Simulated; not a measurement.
System: In₂Ni₃S₂.

```xyz
21
Lattice="5.3199 0.0000 0.0000 -2.6600 4.6072 0.0000 0.0000 0.0000 13.3939" Properties=species:S:1:pos:R:3 pbc="T T T"
In    0.0000    3.0715    2.2324
In    0.0000    0.0000    6.6970
In    2.6600    1.5357   11.1616
In    0.0000    0.0000    0.0000
In    2.6600    1.5357    4.4646
In    0.0000    3.0715    8.9293
Ni    1.3300    0.7679    2.2324
Ni   -1.3300    2.3036    6.6970
Ni    1.3300    3.8393   11.1616
Ni    3.9899    0.7679    2.2324
Ni    1.3300    2.3036    6.6970
Ni   -1.3300    3.8393   11.1616
Ni    2.6599    3.0715    2.2324
Ni    2.6600    0.0000    6.6970
Ni    0.0000    1.5357   11.1616
S     2.6600    1.5357    0.7343
S     0.0000    3.0715    5.1990
S     0.0000    0.0000    9.6636
S     0.0000    0.0000    3.7303
S     2.6600    1.5357    8.1949
S     0.0000    3.0715   12.6597
```

Space group R-3m; a structure from a database of computed crystals, not necessarily the ambient phase.

Level of theory: DFT PBEsol, spin-orbit coupling, plane waves, PAW.

**Predict the valence pseudo-density and electron localisation function between the atoms.**

In–S (2.97 Å): the density is about 0.18 e/Å³ at the midpoint; the ELF peaks at about 0.90 in the valence shell of S, 0.8 Å from its nucleus, and drops to about 0.15 between the two atoms.

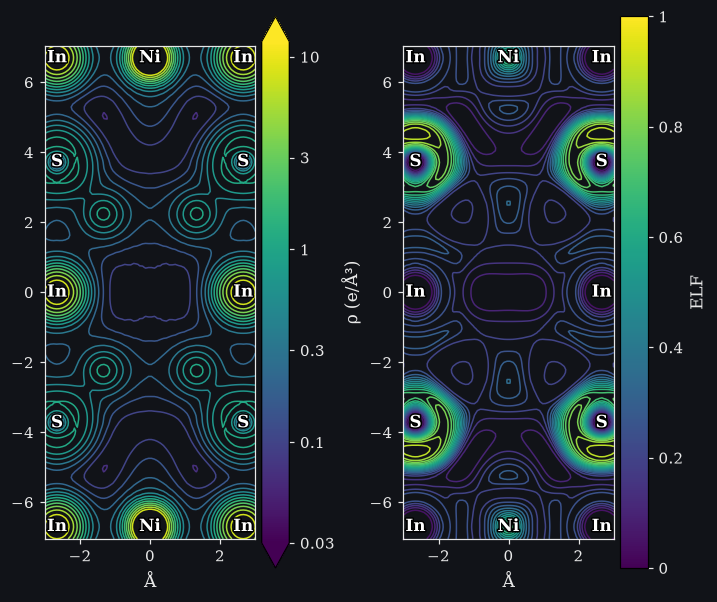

Computed valence pseudo-density and electron localisation function on the (100) plane of the conventional cell, in this order. Atoms just off the plane (Ni, 0.8 Å away) can leave unmarked features too.

Time and hardware: the PBEsol single point with spin-orbit coupling behind this (7 atoms in its input) took 3 min of wall time on 4 threads of AMD EPYC 7R43 (Zen 3), with a peak memory of 2.3 GiB. Command: `dft run input.yaml --threads 4 --pin off --max-ram 10240MiB --backend cpu --events-out ev --progress --plain --runs-dir out`. The host was shared, so the time is rough. The program was a development build.
